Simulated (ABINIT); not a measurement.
# SnS (Pnma): a self-consistent loop beyond G0W0, cycle by cycle, part 3 of 3

Wanted: G0W0 and self-consistent gaps of SnS (Pnma), with the cost of the cycles.

ABINIT 10.8.3; PBE and many-body steps on it, plane waves. Known limits of the many-body steps: not at the basis limit; no spin-orbit coupling; coarse k mesh.

So far. Step 7 (evGW0, cycle 3): Against the cycle before, the gap moves by +0.004 eV. Step 10 (evGW, cycle 1): Against G0W0 in ABINIT (1×4×4 mesh, 235 bands, screening to 106.1 eV, Godby-Needs plasmon pole), the gap moves by +0.111 eV.

### Step 13. evGW, cycle 2

This step: evGW on PBE, plane waves, norm-conserving pseudopotentials.

Input file run.abi:

```
acell 3*1.0 Angstrom
rprim 
  11.200000000000 0.000000000000 0.000000000000
  0.000000000000 3.987000000000 0.000000000000
  0.000000000000 0.000000000000 4.334000000000
ntypat 2
znucl 50 16
natom 8
typat 1 1 1 1 2 2 2 2
xred 
  0.119400000000 0.250000000000 0.119800000000
  0.380600000000 0.750000000000 0.619800000000
  0.619400000000 0.250000000000 0.380200000000
  0.880600000000 0.750000000000 0.880200000000
  0.850800000000 0.250000000000 0.479300000000
  0.649200000000 0.750000000000 0.979300000000
  0.350800000000 0.250000000000 0.020700000000
  0.149200000000 0.750000000000 0.520700000000
pp_dirpath "pseudos"
pseudos "Sn.upf, S.upf"
ecut 38
ngkpt 1 4 4
nshiftk 1
shiftk 0 0 0
kptopt 1
chksymbreak 0
istwfk *1
occopt 1
irdwfk 1
optdriver 4
nband 235
gwcalctyp 10
ecutsigx 38
symsigma 1
nkptgw 9
kptgw 
  0.0000000000 0.0000000000 0.0000000000
  0.0000000000 0.2500000000 0.0000000000
  0.0000000000 0.5000000000 0.0000000000
  0.0000000000 0.0000000000 0.2500000000
  0.0000000000 0.2500000000 0.2500000000
  0.0000000000 0.5000000000 0.2500000000
  0.0000000000 0.0000000000 0.5000000000
  0.0000000000 0.2500000000 0.5000000000
  0.0000000000 0.5000000000 0.5000000000
bdgw 
  41 64
  41 64
  41 64
  41 64
  41 64
  41 64
  41 64
  41 64
  41 64
ecuteps 3.9
irdscr 1
ppmodel 1
irdqps 1
indata_prefix "in"
outdata_prefix "out"
tmpdata_prefix "tmp"
```

Launch:

```bash
$ OMP_NUM_THREADS=1 mpirun -n 24 abinit run.abi > log
```

Numbers of over 12 decimals in the logs are rounded to 6 here.

What it wrote:

```text
.Version 10.8.3 of ABINIT. v10.8.2 released Aug 2026.

 Symmetries : space group Pn m a (# 62); Bravais oP (primitive ortho.)
[... echo of the input left out ...]
== DATASET  1 ==================================================================
-   mpi_nproc: 24, omp_nthreads: 1 (-1 if OMP is not activated)

--- !DatasetInfo
iteration_state: {dtset: 1, }
dimensions: {natom: 8, nkpt: 9, mband: 235, nsppol: 1, nspinor: 1, nspden: 1, mpw: 14643, }
cutoff_energies: {ecut:  38.0, pawecutdg:  -1.0, }
[...]
.  kptgw no:  3; Maximum DeltaE = (  -0.005   0.000) for band index:  2
[...]
.  kptgw no:  8; Maximum DeltaE = (  -0.003   0.001) for band index:  1
.  kptgw no:  9; Maximum DeltaE = (  -0.002   0.000) for band index:  3

== END DATASET(S) ==============================================================
================================================================================

 -outvars: echo values of variables after computation  --------
           etotal      0.0000000000E+00
            nband         235
             nkpt           9
          spgroup          62
 [... the other variables as echoed above ...]

 Calculation completed.
```

The job ended after 12 min (24 MPI ranks of Arm Neoverse N1, shared host; peak memory 40 GiB).

This step gave:

| Item | Value |
| --- | --- |
| quasiparticle gap on the mesh | 1.439 eV |
| gap of the density functional on the mesh | 1.028 eV |
| k of the valence top | 0, 0, 0.5 |
| k of the conduction bottom | 0, 0, 0 |
| least direct quasiparticle gap on the computed points | 1.817 eV |

Against the cycle before, the gap moves by +0.002 eV.

### Step 14. Side by side

Times are wall times on 24 MPI ranks of Arm Neoverse N1, shared host, good to a factor of about two. A run's time includes the screening step that it read.

```csv
run,mesh,bands,screening cutoff (eV),DFT gap (eV),gap on the mesh (eV),direct (eV),ε∞ used,time
G0W0,1×4×4,235,106.1,1.028,1.326,1.701,13.15,8.8 min
"evGW0, cycle 1",1×4×4,235,106.1,1.028,1.400,1.774,13.15,21 min
"evGW0, cycle 2",1×4×4,235,106.1,1.028,1.362,1.739,13.15,20 min
"evGW0, cycle 3",1×4×4,235,106.1,1.028,1.366,1.741,13.15,20 min
"evGW, cycle 1",1×4×4,235,106.1,1.028,1.437,1.815,11.44,18 min
"evGW, cycle 2",1×4×4,235,106.1,1.028,1.439,1.817,11.22,21 min
```

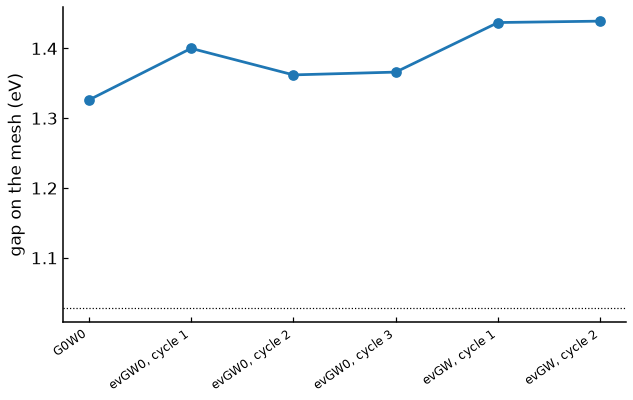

The gap through the cycles; the dotted line is the starting gap.

### Step 15. Outcome

```json
{
 "G0W0": "1.326 eV",
 "evGW0, cycle 1": "1.400 eV",
 "evGW0, cycle 2": "1.362 eV",
 "evGW0, cycle 3": "1.366 eV",
 "evGW, cycle 1": "1.437 eV",
 "evGW, cycle 2": "1.439 eV",
 "known limits": "not at the basis limit; no spin-orbit coupling; coarse k mesh"
}
```

**Reading.** Only the bands that the input lists are updated; the others, empty or deep, keep the functional's energies or take a rigid shift. The evGW loop starts from the last levels of evGW0, so its cycles and time come on top of those. evGW0 ends at 1.37 eV, +0.04 eV from G0W0, after 3 cycles that took 37 min beside the first screening; the last moved the gap by 0.004 eV. evGW ends at 1.44 eV, +0.11 eV from G0W0, after 2 cycles that took 39 min beside the first screening; the last moved the gap by 0.002 eV. The first cycle of evGW0 takes the full correction, without the factor Z, so it overshoots the one-shot value. Against experiment, by evGW, cycle 2: the gap of 1.44 eV lies +0.28 eV from the measured 1.16 eV (indirect, 20 K, 2024); the direct gap of 1.82 eV lies +0.52 eV from the measured 1.3 eV (direct, 300 K, 2020); the gap of 1.44 eV lies +0.37 eV from the measured 1.07 eV (kind not stated, quoted 2023); the direct gap of 1.82 eV lies +0.34 eV from the measured 1.48 eV (direct, 300 K, 2018); the gap of 1.44 eV lies +0.39 eV from the measured 1.05 eV (indirect, 2018). An exciton line or allowed optical edge lies below the quasiparticle gap by the binding energy; a forbidden edge can push the onset above it. These are gaps on the mesh, at modest bands and cutoff. The calculation has static nuclei and no excitons; a measured gap holds zero-point and thermal motion, which mostly lowers it. Bands and cutoff are finite, so the gap is not at the basis limit. The miss can reach some tenths of an eV and take either sign; the mesh is an error of its own. A denser mesh or path gives a starting gap of 0.84 eV: the GW mesh misses a band edge, so its gaps are not the fundamental one. The 1×4×4 mesh is coarse for this cell, which bears on the long-range parts of exchange and screening. In the updated screening the q = 0 part is built from Kohn-Sham bands under a rigid shift, the other q from the quasiparticle levels. The many-body steps are scalar-relativistic: spin-orbit coupling is not in them.

[Paths, hosts, dates, memory and timing lines, banners, echoed tables and standing remarks are left out of the program output.]

[Logs are printed without paths, hosts, clocks, repeated set-up lines and the standing remarks that a program may print on its own settings, such as how far it seeks lower states.]

[Runs of the session that timed out or met a known fault of the program may be left out.]

[Hosts, paths, dates, database ids (printed as entryN), source tags and the programs' standing remarks are cut or masked in the printed files.]

[G0W0 gaps are taken among the corrected bands and points alone; a level outside them can change the order at an edge.]

[Where the unnamed code stands beside ABINIT at settings called matched, ABINIT's density can come from a denser mesh and the files from another edition; pairs whose starting gaps differed by over 0.03 eV were left out, so agreement reads better than it is.]
